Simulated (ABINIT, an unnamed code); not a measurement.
# BaS (Fm-3m): a worked LO-TO splitting

Aim: work out the LO frequency and the static dielectric constant of BaS (Fm-3m) from one linear-response run, then check them.

Program: ABINIT 10.8.3. Level of theory: DFT LDA, scalar-relativistic, plane waves, PseudoDojo norm-conserving pseudopotentials. Results are calculated unless marked as measured.

**1. Set-up**

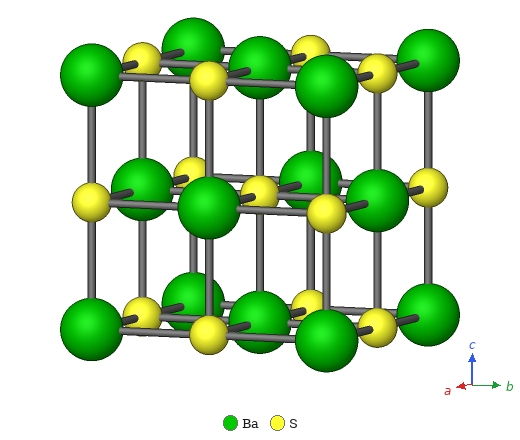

The cell as given, slightly off an axis (barium green, sulfur yellow). This picture shows the conventional cell, with its axes. Some periodic images of atoms are drawn too.

This is the cell after its relaxation at this level of theory, not the database cell from which that began.

**2. What the response run gave**

A linear-response run on the relaxed cell, with the response to an electric field; only its zone-centre results are used. Cutoff 21.5 Ha, k mesh 4×4×4 with shifts.

Numbers of over 12 decimals in the logs are rounded to 6 here.

Output:

```text
[banners, grids, parts of the stress and lines that vanish by symmetry left out]
- input  file    -> dfpt_gamma.abi
- output file    -> dfpt_gamma.abo
- root for input  files -> dfpt_gammai
[...]
DATASET    1 : space group Fm -3 m (#225); Bravais cF (face-center cubic)
[...]
nfft =       46656          nkpt =         128
[...]
DATASET    2 : space group Fm -3 m (#225); Bravais cF (face-center cubic)
[...]
nfft =       46656          nkpt =         128
[...]
DATASET    3 : space group Fm -3 m (#225); Bravais cF (face-center cubic)
[...]
mpw =        2003          nfft =       46656          nkpt =         128
[...]
== DATASET  1 ==================================================================
[...]
cutoff_energies: {ecut:  21.5, pawecutdg:  -1.0, }
[...]
- 16.00000   6.00000  180309                  znucl, zion, pspdat
[...]
Perturbation : derivative vs k along direction   1
[...]
-ETOT  1  -14.014692812273     -1.401E+01 6.842E-02 0.000E+00
 ETOT  2  -14.032503752955     -1.781E-02 1.212E-03 0.000E+00
 ETOT  3  -14.032633277047     -1.295E-04 1.356E-05 0.000E+00
 ETOT  4  -14.032635027477     -1.750E-06 4.003E-07 0.000E+00
 ETOT  5  -14.032635057291     -2.981E-08 5.907E-09 0.000E+00
[...]
At SCF step   13   max residual=  9.99E-21 < tolwfr=  1.00E-20 =>converged.
[...]
Perturbation : derivative vs k along direction   2
[...]
-ETOT  1  -14.014692812056     -1.401E+01 6.842E-02 0.000E+00
[...]
At SCF step   13   max residual=  9.99E-21 < tolwfr=  1.00E-20 =>converged.
[...]
Perturbation : derivative vs k along direction   3
[...]
-ETOT  1  -14.014692811840     -1.401E+01 6.842E-02 0.000E+00
[...]
At SCF step   13   max residual=  9.99E-21 < tolwfr=  1.00E-20 =>converged.
[...]
1        1       1.9694104826   -0.0000000000
     1        2      -0.9847052413    0.0000000000
     1        3      -0.9847052413    0.0000000000
     2        1      -0.9847052413    0.0000000000
     2        2       1.9694104826    0.0000000000
     2        3       0.9847052413    0.0000000000
     3        1      -0.9847052413    0.0000000000
     3        2       0.9847052413    0.0000000000
     3        3       1.9694104826   -0.0000000000
[...]
== DATASET  2 ==================================================================
[...]
cutoff_energies: {ecut:  21.5, pawecutdg:  -1.0, }
[...]
Perturbation : displacement of atom   1   along direction   1
[...]
1    4   1    4         5.1058655837        -0.0000000000
   1    4   2    4         0.0000000000        -0.0000000000
   1    4   3    4         0.0000000000        -0.0000000000
   2    4   1    4         0.0000000000        -0.0000000000
   2    4   2    4         5.1058655837        -0.0000000000
   2    4   3    4        -0.0000000000        -0.0000000000
   3    4   1    4         0.0000000000        -0.0000000000
   3    4   2    4        -0.0000000000        -0.0000000000
   3    4   3    4         5.1058655837        -0.0000000000
  Effective charges, in cartesian coordinates,
[...]
1    1   1    4         2.6263152331         0.0000000000
   2    1   1    4         0.0000000000         0.0000000000
   3    1   1    4        -0.0000000000         0.0000000000
   1    2   1    4        -2.5899908501         0.0000000000
   2    2   1    4        -0.0000000000         0.0000000000
[...]
Effective charges, in cartesian coordinates,
[...]
2    4   1    2        -0.0000000000         0.0000000000
   3    4   1    2         0.0000000000         0.0000000000
   1    4   2    2        -0.0000000000         0.0000000000
   2    4   2    2        -2.5899908111         0.0000000000
   3    4   2    2         0.0000000000         0.0000000000
   1    4   3    2         0.0000000000         0.0000000000
   2    4   3    2        -0.0000000000         0.0000000000
   3    4   3    2        -2.5899908111         0.0000000000
  Phonon wavevector (reduced coordinates) :  0.00000  0.00000  0.00000
 Phonon energies in Hartree :
[...]
Phonon frequencies in cm-1    :
-  1.597324E-01  1.597327E-01  1.597335E-01  1.540467E+02  1.540467E+02
-  1.540467E+02
  Phonon at Gamma, with non-analyticity in the
[...]
Phonon energies in Hartree :
[...]
Phonon frequencies in cm-1    :
-  1.597324E-01  1.597327E-01  6.887249E-01  1.540467E+02  1.540467E+02
-  2.529913E+02
  Phonon at Gamma, with non-analyticity in the
[...]
Phonon energies in Hartree :
[...]
Phonon frequencies in cm-1    :
-  1.597324E-01  1.597335E-01  6.887247E-01  1.540467E+02  1.540467E+02
-  2.529913E+02
  Phonon at Gamma, with non-analyticity in the
[...]
Phonon energies in Hartree :
[...]
Phonon frequencies in cm-1    :
-  1.597327E-01  1.597335E-01  6.887246E-01  1.540467E+02  1.540467E+02
-  2.529913E+02
[...]
== DATASET  3 ==================================================================
[...]
cutoff_energies: {ecut:  21.5, pawecutdg:  -1.0, }
[...]
1          1       -0.000000000       -0.000000000       -0.000000000
[...]
1          2       -0.000000000       -0.000000000       -0.000000000
[...]
1          3       -0.000000000       -0.000000000       -0.000000000
[...]
2          1       -0.000000000       -0.000000000       -0.000000000
[...]
2          2       -0.000000000       -0.000000000       -0.000000000
[...]
2          3       -0.000000000       -0.000000000       -0.000000000
[...]
strten2     0.0000000000E+00  0.0000000000E+00  0.0000000000E+00
           strten3     0.0000000000E+00  0.0000000000E+00  0.0000000000E+00
================================================================================
```

| quantity | value |
| --- | --- |
| cell volume Ω (Å³) | 62.077 |
| mass of Ba (u) | 137.327 |
| mass of S (u) | 32.060 |
| Born charge of Ba, raw (e) | 2.626 |
| Born charge of S, raw (e) | -2.590 |
| ε∞ | 5.106 |
| ω(TO) after the sum rule (cm⁻¹) | 154.1 |

**3. The calculation**

The charges must sum to zero over the cell; taking off their mean, 0.018 e, leaves Z* = 2.608 e on Ba. In the polar mode Ba moves against S, so the reduced mass is μ = 137.33 × 32.06 / 169.39 = 25.992 u.

A longitudinal wave builds up a field that adds to the restoring force: ω(LO)² = ω(TO)² + 4π Z*² / (μ Ω ε∞), in Hartree atomic units. With μ = 47380 electron masses and Ω = 418.91 bohr³ the second term is 8.4349e-07 Ha², or 40630 cm⁻² (1 Ha = 219474.6 cm⁻¹).

So ω(LO) = √(23731 + 40630) = 253.7 cm⁻¹, and by the Lyddane-Sachs-Teller relation ε₀ = ε∞ (ω(LO)/ω(TO))² = 13.85.

**4. Check against the program**

The analysis program adds the same non-analytic term to the full matrix.

Output:

```text
[banners, grids, parts of the stress and lines that vanish by symmetry left out]
-outvars_anaddb: echo values of input variables ----------------------

 Flags :
[...]
Dielectric Tensor and Effective Charges
[...]
Effective charge tensors after
[...]
1          1       -0.000000000       -0.000000000       -0.000000000
[...]
1          2       -0.000000000       -0.000000000       -0.000000000
[...]
1          3       -0.000000000       -0.000000000       -0.000000000
[...]
2          1       -0.000000000       -0.000000000       -0.000000000
[...]
2          2       -0.000000000       -0.000000000       -0.000000000
[...]
2          3       -0.000000000       -0.000000000       -0.000000000
[...]
Phonon wavevector (reduced coordinates) :  0.00000  0.00000  0.00000
 Phonon energies in Hartree :
[...]
Phonon energies in meV     :
-  0.000000E+00  0.000000E+00  0.000000E+00  1.909931E+01  1.909931E+01
-  1.909931E+01
 Phonon frequencies in cm-1    :
-  0.000000E+00  0.000000E+00  0.000000E+00  1.540463E+02  1.540463E+02
-  1.540463E+02
 Phonon frequencies in Thz     :
-  0.000000E+00  0.000000E+00  0.000000E+00  4.618192E+00  4.618192E+00
-  4.618192E+00
 Phonon energies in Kelvin  :
-  0.000000E+00  0.000000E+00  0.000000E+00  2.216382E+02  2.216382E+02
-  2.216382E+02
[...]
-  1  0.00000000E+00  0.00000000E+00  1.79958436E-03
-     0.00000000E+00  0.00000000E+00  0.00000000E+00
-  2  0.00000000E+00  0.00000000E+00  1.79958457E-03
-     0.00000000E+00  0.00000000E+00  0.00000000E+00
[...]
-  1  0.00000000E+00 -1.79958436E-03  0.00000000E+00
-     0.00000000E+00  0.00000000E+00  0.00000000E+00
-  2  0.00000000E+00 -1.79958457E-03  0.00000000E+00
-     0.00000000E+00  0.00000000E+00  0.00000000E+00
[...]
-  1  1.79958436E-03  0.00000000E+00  0.00000000E+00
-     0.00000000E+00  0.00000000E+00  0.00000000E+00
-  2  1.79958457E-03  0.00000000E+00  0.00000000E+00
-     0.00000000E+00  0.00000000E+00  0.00000000E+00
[...]
-  1  0.00000000E+00  0.00000000E+00  8.69594310E-04
-     0.00000000E+00  0.00000000E+00  0.00000000E+00
-  2  0.00000000E+00  0.00000000E+00 -3.72415529E-03
-     0.00000000E+00  0.00000000E+00  0.00000000E+00
[...]
-  1  0.00000000E+00  8.69594309E-04  0.00000000E+00
-     0.00000000E+00  0.00000000E+00  0.00000000E+00
-  2 -1.20865959E-07 -3.72415528E-03  0.00000000E+00
-     0.00000000E+00  0.00000000E+00  0.00000000E+00
[...]
-  1  8.69594309E-04  0.00000000E+00  0.00000000E+00
-     0.00000000E+00  0.00000000E+00  0.00000000E+00
-  2 -3.72415529E-03  1.20866887E-07  0.00000000E+00
[...]
-  3.145255E+01
 Phonon frequencies in cm-1    :
-  0.000000E+00  0.000000E+00  0.000000E+00  1.540463E+02  1.540463E+02
-  2.536819E+02
 Phonon frequencies in Thz     :
-  0.000000E+00  0.000000E+00  0.000000E+00  4.618192E+00  4.618192E+00
-  7.605193E+00
 Phonon energies in Kelvin  :
-  0.000000E+00  0.000000E+00  0.000000E+00  2.216382E+02  2.216382E+02
-  3.649917E+02
[...]
-  1  0.00000000E+00  0.00000000E+00  1.79958436E-03
[...]
-  2  0.00000000E+00  0.00000000E+00  1.79958457E-03
[...]
Phonon at Gamma, with non-analyticity in the
[...]
Phonon energies in Hartree :
[...]
Phonon energies in meV     :
-  0.000000E+00  0.000000E+00  0.000000E+00  1.909931E+01  1.909931E+01
-  3.145255E+01
 Phonon frequencies in cm-1    :
-  0.000000E+00  0.000000E+00  0.000000E+00  1.540463E+02  1.540463E+02
-  2.536819E+02
 Phonon frequencies in Thz     :
-  0.000000E+00  0.000000E+00  0.000000E+00  4.618192E+00  4.618192E+00
-  7.605193E+00
 Phonon energies in Kelvin  :
-  0.000000E+00  0.000000E+00  0.000000E+00  2.216382E+02  2.216382E+02
-  3.649917E+02
[...]
Phonon at Gamma, with non-analyticity in the
[...]
Phonon energies in Hartree :
[...]
Phonon energies in meV     :
-  0.000000E+00  0.000000E+00  0.000000E+00  1.909931E+01  1.909931E+01
-  3.145255E+01
 Phonon frequencies in cm-1    :
-  0.000000E+00  0.000000E+00  0.000000E+00  1.540463E+02  1.540463E+02
-  2.536819E+02
 Phonon frequencies in Thz     :
-  0.000000E+00  0.000000E+00  0.000000E+00  4.618192E+00  4.618192E+00
-  7.605193E+00
 Phonon energies in Kelvin  :
-  0.000000E+00  0.000000E+00  0.000000E+00  2.216382E+02  2.216382E+02
-  3.649917E+02
[...]
-  1  0.00000000E+00 -1.79958435E-03  0.00000000E+00
[...]
-  2  0.00000000E+00 -1.79958453E-03  0.00000000E+00
[...]
-  1  1.79958436E-03  0.00000000E+00  0.00000000E+00
[...]
-  2  1.79958453E-03  0.00000000E+00  0.00000000E+00
[...]
-  1  1.02476837E-04  5.57219473E-04 -6.59696310E-04
[...]
-  2 -4.38870919E-04 -2.38636778E-03  2.82523870E-03
[...]
-  1  7.02586654E-04 -4.40040871E-04 -2.62545783E-04
[...]
-  2 -3.00892241E-03  1.88453457E-03  1.12438784E-03
[...]
-         0.000000000       0.000000000       0.000000000
-         0.000000000       0.000000000       0.000000000
[...]
-         0.000000000       0.000000000       0.000000000
-         0.000000000       0.000000000       0.000000000
-         0.000000000       0.000000000       0.000000000
[...]
-         0.000000000       0.000000000       0.000000000
-         0.000000000       0.000000000       0.000000000
-         0.000000000       0.000000000       0.000000000
[...]
Direction                     Dielectric constant
[...]
0.00000   0.00000   1.00000     13.84668989
   1.00000   1.00000   1.00000     13.84668989
-
```

```csv
quantity,by hand,program
ω(LO) (cm⁻¹),253.7,253.7
ε₀,13.85,13.85
```

**5. What came out**

```
TO mode                    : 154.1 cm⁻¹
LO mode                    : 253.7 cm⁻¹
static dielectric constant : 13.85
```

**Reading.** The LO mode of BaS (Fm-3m) lies at 254 cm⁻¹, 100 cm⁻¹ above the TO mode; the formula meets the program within 0.1 cm⁻¹, as it must for a cubic crystal with one polar mode. ω(LO)² − ω(TO)² goes with Z*²/ε∞: an error of 5 % in ε∞ would move the LO mode by 3.8 cm⁻¹, and semilocal functionals tend to overestimate ε∞. The raw charges miss their sum by 0.036 e, a sign that the k mesh is short for the field response, so ε∞ may be some per cent too high. These are harmonic values at zero temperature, at the volume of this functional, for the structure held cubic; stability elsewhere in the zone is no part of this calculation.

Wall times in the study that this comes from, which may hold more runs than are used here (ABINIT, LDA, BaS, 2 atoms, k-mesh 4×4×4, cutoff 21.5 Ha), on shared hosts:

| run | hardware | wall time |
| --- | --- | --- |
| single point | 2 MPI ranks of Arm Neoverse N1 | 7.9 s |
| zone-centre linear response | 2 MPI ranks of Arm Neoverse N1 | 7.3 min |
| zone-centre analysis | 1 thread of Arm Neoverse N1 | 1.5 s |

Each time is that of one step. Some steps read the files of earlier runs, which need not all be listed here.

[Host names and launcher messages were left out of these logs when they were recorded.]

[Logs are printed without paths, hosts, clocks, repeated set-up lines and the standing remarks that a program may print on its own settings, such as how far it seeks lower states.]

[Hosts, paths, dates, database ids (printed as entryN), source tags and the programs' standing remarks are cut or masked in the printed files.]
